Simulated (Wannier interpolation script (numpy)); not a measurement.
# AlRu: orbital against spin Hall effect

AlRu (space group Pm3̄m, No. 221); a = 2.992 Å. Bands with spin–orbit coupling from PBE in the unnamed code were turned into Wannier functions on 5 × 5 × 5 k-points and interpolated to 105 × 105 × 105 for the sum, with Fermi occupations at 300 K. Both curves are the component with angular momentum along z, current along x and field along y. The orbital current counts angular momentum about the atoms, in d and f shells and in the p shells of p-block atoms. Counting the metals' outer p shells too can change it greatly.

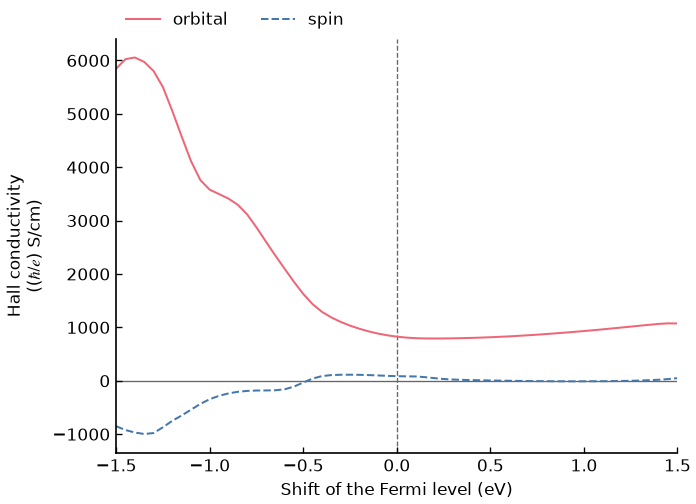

At the Fermi level the orbital Hall conductivity is 826 (ħ/e) S/cm and the spin Hall conductivity 86 (ħ/e) S/cm. The orbital part is 9.6 times as large and has the same sign. The shift moves the filling alone; the bands stay those of the pure crystal. This is the intrinsic part alone; skew scattering and side jump are left out.

Unless a measurement is named, the values are calculated.

Cost of the run (Wannier interpolation script, sums over meshes up to 105×105×105, PBE, spin-orbit, AlRu, 2 atoms, k-mesh 5×5×5, cutoff 910 eV): 76 s of wall time on 2 threads of Arm Neoverse V2, shared host. The earlier runs whose files it reads are not counted.
